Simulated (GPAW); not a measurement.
**How the form of the self-energy moves the gap of GaP (F-43m)**

How much does the gap of GaP (F-43m) depend on the approximation to the self-energy?

Program: GPAW 26.7.0. Level of theory: LDA and many-body steps on it, plane waves. Results are calculated unless marked as measured.

**Experimental background.**

- Gap 2.25 ± 0.04 eV: optical gap from Tauc plot (fundamental, indirect); spectroscopic ellipsometry, Tauc-Lorentz fit and Tauc plot; 300 K; film (GaP layer on Si reference sample) on Si (“Assessment of GaPSb/Si tandem material association properties for photoelectrochemical cells”, 2020, arxiv:2002.02774).

### 1. Set-up

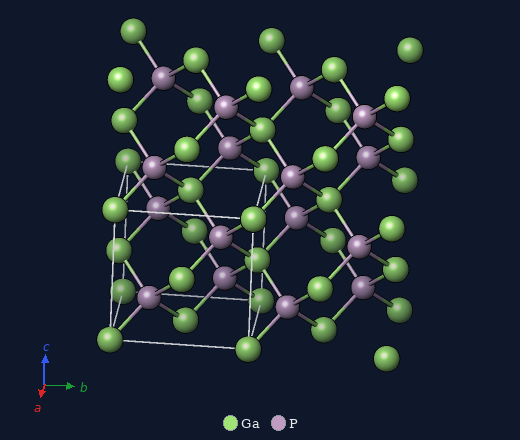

The cell as given, slightly off an axis (gallium green, phosphorus pink). 1×2×2 cells are drawn. This picture shows the conventional cell, with its axes. Bonds to atoms that aren't drawn are left out. Some periodic images of atoms are drawn too.

Coordinates:

```cif
data_structure
_symmetry_space_group_name_H-M 'P 1'
_symmetry_Int_Tables_number 1
_cell_length_a 3.8541
_cell_length_b 3.8541
_cell_length_c 3.8541
_cell_angle_alpha 60.000
_cell_angle_beta 60.000
_cell_angle_gamma 60.000
_cell_volume 40.48
loop_
_atom_site_label
_atom_site_type_symbol
_atom_site_fract_x
_atom_site_fract_y
_atom_site_fract_z
_atom_site_occupancy
Ga1 Ga 0.00000 0.00000 0.00000 1
P2 P 0.25000 0.25000 0.25000 1
```

The cell and positions come from the Crystallography Open Database and are kept as given unless a step says otherwise.

### 2. Empty states on the mesh, 6×6×6 mesh, 222 bands

This step: GPAW 26.7.0; DFT, LDA, plane waves, PAW.

The sums over transitions need many empty states on a uniform mesh; this step solves for them.

Contents of run.py:

```python
import json
import numpy as np
from gpaw.mpi import world
from gpaw import GPAW

calc = GPAW('gs.gpw').fixed_density(kpts={'size': (6, 6, 6), 'gamma': True},
    parallel={'domain': 1, 'band': 1},
    txt='nscf.txt')
calc.diagonalize_full_hamiltonian(nbands=222)
calc.write('full.gpw', mode='all')
res = {}
kpts = calc.get_ibz_k_points()
res['kpts'] = kpts
res['eigenvalues'] = [calc.get_eigenvalues(kpt=k) for k in range(len(kpts))]
res['n_electrons'] = calc.get_number_of_electrons()

if world.rank == 0:
    with open('result.json', 'w') as f:
        json.dump(res, f, default=lambda x: x.tolist())
```

Started as:

```bash
mpirun -n 4 gpaw python run.py
```

Numbers of over 12 decimals in the logs are rounded to 6 here.

Output:

```text
Diagonalizing LCAO Hamiltonian
Converting LCAO to pw mode
convergence criteria:
- Maximum integral of absolute [eigenst]ate change: 4e-08 eV^2 / valence electron
maximum number of iterations: 100

SCF iterations
|iter     |     time |      energy | eigst |  dens |
|iter:   1|  |             | +1.05 |       |
|iter:   2|  |             | -0.20 |       |
|iter:   3|  |             | -2.02 |       |
[...]
|iter:   7|  |             | -5.78 |       |
|iter:   8|  |             | -6.96 |       |
|iter:   9|  |             | -7.75c|       |
SCF steps: 9
  __  _  _
 | _ |_)|_||  |
 |__||  | ||/\| - 26.7.0

Input parameters:
  mode=PW(ecut=450.000000),
  convergence={'density': 1e-06, 'bands': -3},
  gpts=array([20, 20, 20]),
  kpts=MonkhorstPack(size=(6, 6, 6), gamma=True),
  maxiter=100,
  nbands=11,
  occupations=Occupations(name='fermi-dirac', width=0.001, fixmagmom=False),
  parallel={'domain': 1, 'band': 1},
  xc=XC(name='LDA')
Matrix size: 899x899
# Writing to full.gpw (mode='all')
  [... matrices ...]

timing:  # [seconds]
  Total: 2.815  # ━━━━━━━━━━━━━━━━━━━━━━━━━━━━━━━━━━━━━━━━━━━━━━━━━━━━━━━━━━━
```

Run time: 6.9 s. Hardware: 4 MPI ranks of Intel Xeon 6975P-C (Granite Rapids), shared host; peak memory 0.98 GiB.

This step gave:

```
gap                                                           : 1.514 eV
k of the valence top                                          : 0, 0, 0
k of the conduction bottom                                    : 0.5, 0.5, 0
least direct gap                                              : 1.687 eV
k points computed                                             : 16
lowest point of the top converged band, above the valence top : 164.0906 eV
```

On this mesh the gap is 1.514 eV.

### 3. G0W0, Godby-Needs plasmon pole

G0W0 replaces the xc potential by the self-energy, built once from these orbitals. Only a window of levels is corrected, while the sums run over the empty bands that the input names.

This step: G0W0 with a vertex from the rALDA kernel on LDA, plane waves, PAW.

Contents of run.py:

```python
import json
import numpy as np
from gpaw.mpi import world
from gpaw.response.g0w0 import G0W0

gw = G0W0('full.gpw',
    filename='gw',
    kpts=[0, 12],
    bands=(2, 6),
    ecut=175,
    nbands=212,
    integrate_gamma='WS',
    ppa=True,
    xc='rALDA',
    fxc_mode=None,
    fxc_modes=['GWP', 'GWS', 'GWG'],
    do_GW_too=True)
gw.calculate()
res = {mode: {k: v for k, v in r.items() if k != 'sigma_eskwn'}
       for mode, r in gw.all_results.items()}

if world.rank == 0:
    with open('result.json', 'w') as f:
        json.dump(res, f, default=lambda x: x.tolist())
```

Started as:

```bash
mpirun -n 4 gpaw python run.py
```

Output:

```text
Using integrator: PointIntegrator
FrequencyGridDescriptor(from 0.000+0.000j to 0.000+27.211j eV, 2 points)
Nonperiodic BCs:  [False False False]
Using integrator: PointIntegrator
FrequencyGridDescriptor(from 0.000+0.000j to 0.000+27.211j eV, 2 points)
Nonperiodic BCs:  [False False False]
  ___  _ _ _
 |   || | | |
 | | || | | |
 |__ ||_____|
 |___|

BZ k-points: Symmetries present (total): 24

  [... matrices ...]
216 k-points: 6 x 6 x 6 Monkhorst-Pack grid + [1/12,1/12,1/12]
16 k-points in the irreducible part of the Brillouin zone
       k-points in crystal coordinates                weights
   0:     0.00000000    0.00000000    0.00000000          1/216
   1:     0.16666667    0.16666667    0.00000000          6/216
   2:     0.16666667    0.16666667    0.16666667          8/216
   3:     0.33333333    0.16666667    0.16666667         12/216
   4:     0.33333333    0.33333333   -0.33333333         12/216
   5:     0.33333333    0.33333333    0.00000000          6/216
   6:     0.33333333    0.33333333    0.16666667         24/216
   7:     0.33333333    0.33333333    0.33333333          8/216
   8:     0.50000000    0.33333333   -0.33333333         24/216
   9:     0.50000000    0.33333333   -0.16666667         12/216
          ...
  15:     0.50000000    0.50000000    0.50000000          4/216

Distributing spins, k-points and bands (1 x 2 x 4) over 4 processes
Number of blocks: 1

Quasi particle states:
k-points (IBZ indices): [0, 12]
Band range: (2, 6)
  [... matrices ...]
Computational parameters:
Plane wave cut-off: 175 eV
Number of bands: 212
Coulomb cutoff: None
Broadening: 0.1 eV

fxc modes: GW, GWG, GWP, GWS
Kernel: rALDA
Using Godby-Needs plasmon-pole approximation:
  Fitting energy: i*E0, E0 = 1.000 Hartree
Summing all q:

Calculating screened Coulomb potential
No Coulomb truncation
FrequencyGridDescriptor(from 0.000+0.000j to 0.000+27.211j eV, 2 points)
Removing empty qpoint cache files...

Calculating chi0 body with:
    Ground state adapter containing:
    Number of spins: 1
    Number of kpoints: 216
    Number of irreducible kpoints: 16
    Number of completely occupied states: 4
    Number of partially occupied states: 4
    Occupied states memory: 0.48828125 M / cpu

    Linear response parametrization:
    q_c: [1.3877787807814457e-17, 1.3877787807814457e-17, 1.3877787807814457e-17]
    Number of frequency points: 2
    Planewave cutoff: 175.0
    Number of bands: 212
    Number of planewaves: 181
    Broadening (eta): 1e-06
    comm.size: 4
    kncomm.size: 4
    blockcomm.size: 1

    Memory estimate of potentially large arrays:
        chi0_wGG: 0.999786 M / cpu
Integrating chi0 body.

Symmetries of q_c:
    Direct symmetries (Uq -> q): 24
    Indirect symmetries (TUq -> q): 24
In total 48 allowed symmetries.

  [... matrices ...]
16 groups of equivalent kpoints. 92.592593% reduction.

Integral kind: response function
Integrating chi0 head and wings.

Symmetries of q_c:
    Direct symmetries (Uq -> q): 24
    Indirect symmetries (TUq -> q): 24
In total 48 allowed symmetries.

  [... matrices ...]
16 groups of equivalent kpoints. 92.592593% reduction.

Integral kind: response function wings
Calculating rALDA kernel at 175.0 eV cutoff
q point 0 complete
q point 1 complete
q point 2 complete
q point 3 complete
q point 4 complete
q point 5 complete
q point 6 complete
q point 7 complete
q point 8 complete
q point 9 complete
q point 10 complete
[... the further q-points ...]

Results:
f:      Occupation numbers
eps:     KS-eigenvalues [eV]
vxc:     KS vxc [eV]
exx:     Exact exchange [eV]
sigma:   Self-energies [eV]
dsigma:  Self-energy derivatives
Z:       Renormalization factors
qp:      QP-energies [eV]

k-point 0 (0): (0.000, 0.000, 0.000)                GWP
band       f     eps     vxc     exx   sigma  dsigma       Z      qp
                                                                  GWP
   2   1.000   4.711 -15.047 -16.392   0.673  -0.310   0.764   4.198
   3   1.000   4.711 -15.047 -16.392   0.673  -0.310   0.764   4.198
   4   0.000   6.398 -15.761 -11.058  -3.868  -0.288   0.776   7.046
   5   0.000   8.546 -12.381  -7.538  -4.265  -0.284   0.779   8.996
                                                                  GWS
   2   1.000   4.711 -15.047 -16.392   1.325  -0.264   0.791   4.695
   3   1.000   4.711 -15.047 -16.392   1.325  -0.264   0.791   4.695
[...]
GWG
[...]
GW
[...]
k-point 1 (12): (0.500, 0.500, 0.000)                GWP
band       f     eps     vxc     exx   sigma  dsigma       Z      qp
                                                                  GWP
[...]
GWS
[...]
GWG
[...]
GW
[...]
3   1.000   2.021 -13.297 -15.779   1.843  -0.310   0.763   1.534
   4   0.000   6.224 -10.622  -6.567  -3.757  -0.249   0.801   6.463
   5   0.000   6.422 -11.922  -7.630  -3.753  -0.259   0.794   6.850
```

The job ended after 14 min (4 MPI ranks; peak memory 3 GiB).

This step gave:

* gap with the vertex in the polarisability: 2.143 eV
* gap with the vertex in the self-energy: 2.285 eV
* gap with the vertex in both: 2.227 eV
* G0W0 gap on the points computed: 2.204 eV
* least direct G0W0 gap on the computed points: 2.914 eV
* Z at the valence top: 0.7744
* Z at the conduction bottom: 0.8010
* starting gap on the mesh: 1.514 eV
* k of the valence top: 0, 0, 0
* k of the conduction bottom: 0.5, 0.5, 0

The gap on the mesh goes from 1.51 eV to 2.20 eV, a correction of +0.69 eV.

### 4. G0W0 with rALDA vertex

Changes to run.py since step 3:

```diff
@@ -9,4 +9,4 @@
     bands=(2, 6),
-    ecut=175,
-    nbands=212,
+    ecut=105,
+    nbands=98,
     integrate_gamma='WS',
@@ -14,5 +14,3 @@
     xc='rALDA',
-    fxc_mode=None,
-    fxc_modes=['GWP', 'GWS', 'GWG'],
-    do_GW_too=True)
+    fxc_mode='GWG')
 gw.calculate()
```

Started as:

```bash
mpirun -n 4 gpaw python run.py
```

Output:

```text
Using integrator: PointIntegrator
FrequencyGridDescriptor(from 0.000+0.000j to 0.000+27.211j eV, 2 points)
Nonperiodic BCs:  [False False False]
Using integrator: PointIntegrator
FrequencyGridDescriptor(from 0.000+0.000j to 0.000+27.211j eV, 2 points)
Nonperiodic BCs:  [False False False]
  ___  _ _ _
 |   || | | |
 | | || | | |
 |__ ||_____|
 |___|

BZ k-points: Symmetries present (total): 24

  [... matrices ...]
216 k-points: 6 x 6 x 6 Monkhorst-Pack grid + [1/12,1/12,1/12]
16 k-points in the irreducible part of the Brillouin zone
       k-points in crystal coordinates                weights
   0:     0.00000000    0.00000000    0.00000000          1/216
   1:     0.16666667    0.16666667    0.00000000          6/216
   2:     0.16666667    0.16666667    0.16666667          8/216
[...]
9:     0.50000000    0.33333333   -0.16666667         12/216
          ...
  15:     0.50000000    0.50000000    0.50000000          4/216

Distributing spins, k-points and bands (1 x 2 x 4) over 4 processes
Number of blocks: 1

Quasi particle states:
k-points (IBZ indices): [0, 12]
Band range: (2, 6)
  [... matrices ...]
Computational parameters:
Plane wave cut-off: 105 eV
Number of bands: 98
Coulomb cutoff: None
Broadening: 0.1 eV

fxc modes: GWG
Kernel: rALDA
Using Godby-Needs plasmon-pole approximation:
  Fitting energy: i*E0, E0 = 1.000 Hartree
Summing all q:

Calculating screened Coulomb potential
No Coulomb truncation
FrequencyGridDescriptor(from 0.000+0.000j to 0.000+27.211j eV, 2 points)
Removing empty qpoint cache files...

Calculating chi0 body with:
    Ground state adapter containing:
    Number of spins: 1
    Number of kpoints: 216
    Number of irreducible kpoints: 16
    Number of completely occupied states: 4
[...]
Linear response parametrization:
    q_c: [1.3877787807814457e-17, 1.3877787807814457e-17, 1.3877787807814457e-17]
    Number of frequency points: 2
    Planewave cutoff: 105.0
    Number of bands: 98
    Number of planewaves: 113
    Broadening (eta): 1e-06
    comm.size: 4
    kncomm.size: 4
    blockcomm.size: 1

    Memory estimate of potentially large arrays:
        chi0_wGG: 0.389679 M / cpu
Integrating chi0 body.

Symmetries of q_c:
    Direct symmetries (Uq -> q): 24
    Indirect symmetries (TUq -> q): 24
In total 48 allowed symmetries.

  [... matrices ...]
16 groups of equivalent kpoints. 92.592593% reduction.

Integral kind: response function
Integrating chi0 head and wings.

Symmetries of q_c:
    Direct symmetries (Uq -> q): 24
    Indirect symmetries (TUq -> q): 24
In total 48 allowed symmetries.

  [... matrices ...]
16 groups of equivalent kpoints. 92.592593% reduction.

Integral kind: response function wings
Calculating rALDA kernel at 105.0 eV cutoff
q point 0 complete
q point 1 complete
q point 2 complete
[...]
q point 9 complete
q point 10 complete
[... the further q-points ...]

Results:
f:      Occupation numbers
eps:     KS-eigenvalues [eV]
vxc:     KS vxc [eV]
exx:     Exact exchange [eV]
sigma:   Self-energies [eV]
dsigma:  Self-energy derivatives
Z:       Renormalization factors
qp:      QP-energies [eV]

k-point 0 (0): (0.000, 0.000, 0.000)                GWG
band       f     eps     vxc     exx   sigma  dsigma       Z      qp
                                                                  GWG
   2   1.000   4.711 -15.047 -16.392   1.341  -0.278   0.783   4.708
   3   1.000   4.711 -15.047 -16.392   1.341  -0.278   0.783   4.708
   4   0.000   6.398 -15.761 -11.058  -3.234  -0.260   0.793   7.563
[...]
k-point 1 (12): (0.500, 0.500, 0.000)                GWG
band       f     eps     vxc     exx   sigma  dsigma       Z      qp
                                                                  GWG
[...]
4   0.000   6.224 -10.622  -6.567  -3.209  -0.232   0.812   6.911
   5   0.000   6.422 -11.922  -7.630  -3.237  -0.244   0.804   7.270
```

It took 2 min on 4 MPI ranks; peak memory 1.9 GiB.

This step gave:

```
quasiparticle gap on the points computed              : 2.203 eV
least direct quasiparticle gap on the computed points : 2.855 eV
Z at the valence top                                  : 0.7828
Z at the conduction bottom                            : 0.8116
starting gap on the mesh                              : 1.514 eV
k of the valence top                                  : 0, 0, 0
k of the conduction bottom                            : 0.5, 0.5, 0
```

Against G0W0 in GPAW (6×6×6 mesh, 212 bands, screening to 175 eV, Godby-Needs plasmon pole), the gap moves by −0.001 eV.

### 5. The runs together

Times are wall times on 4 MPI ranks of Intel Xeon 6975P-C (Granite Rapids), shared host, good to a factor of about two.

| run | mesh | bands | screening cutoff (eV) | DFT gap (eV) | gap on the mesh (eV) | direct (eV) | time |
| --- | --- | --- | --- | --- | --- | --- | --- |
| G0W0, Godby-Needs plasmon pole | 6×6×6 | 212 | 175 | 1.514 | 2.204 | 2.914 | 14 min |
| G0W0 with rALDA vertex | 6×6×6 | 98 | 105 | 1.514 | 2.203 | 2.855 | 2 min |

### 6. Results

```yaml
g0w0_godby_needs_plasmon_pole: 2.204 eV
g0w0_with_ralda_vertex: 2.203 eV
known_limits: not at the basis limit; no spin-orbit coupling
```

What this shows: G0W0 with rALDA vertex: no change against G0W0, Godby-Needs plasmon pole, at other bands or cutoff, so not like for like. With the rALDA kernel as a vertex the gap is 2.14 eV (in the polarisability), 2.28 eV (in the self-energy) and 2.23 eV (in both), against 2.20 eV without. Against experiment, by G0W0, Godby-Needs plasmon pole: the gap of 2.20 eV lies −0.05 eV from the measured 2.25 ± 0.04 eV (indirect, 300 K, on Si, 2020). These are gaps on the mesh, at modest bands and cutoff. The calculation has static nuclei and no excitons; a measured gap holds zero-point and thermal motion, which mostly lowers it. Bands and cutoff are finite, so the gap is not at the basis limit. The miss can reach some tenths of an eV and take either sign; the mesh is an error of its own. These stock PAW sets were not made for GW; the filled d or f shell of Ga lies in the frozen core, which bears on start and correction. In the G0W0 runs levels were corrected at 2 k points alone, so a gap called «on the mesh» is the least over those, and an edge elsewhere would be missed. The many-body steps are scalar-relativistic: spin-orbit coupling is not in them.

[Paths, hosts, dates, memory and timing lines, banners, echoed tables and standing remarks are left out of the program output.]

[Logs are printed without paths, hosts, clocks, repeated set-up lines and the standing remarks that a program may print on its own settings, such as how far it seeks lower states.]

[Runs of the session that timed out or met a known fault of the program may be left out.]

[Hosts, paths, dates, database ids (printed as entryN), source tags and the programs' standing remarks are cut or masked in the printed files.]
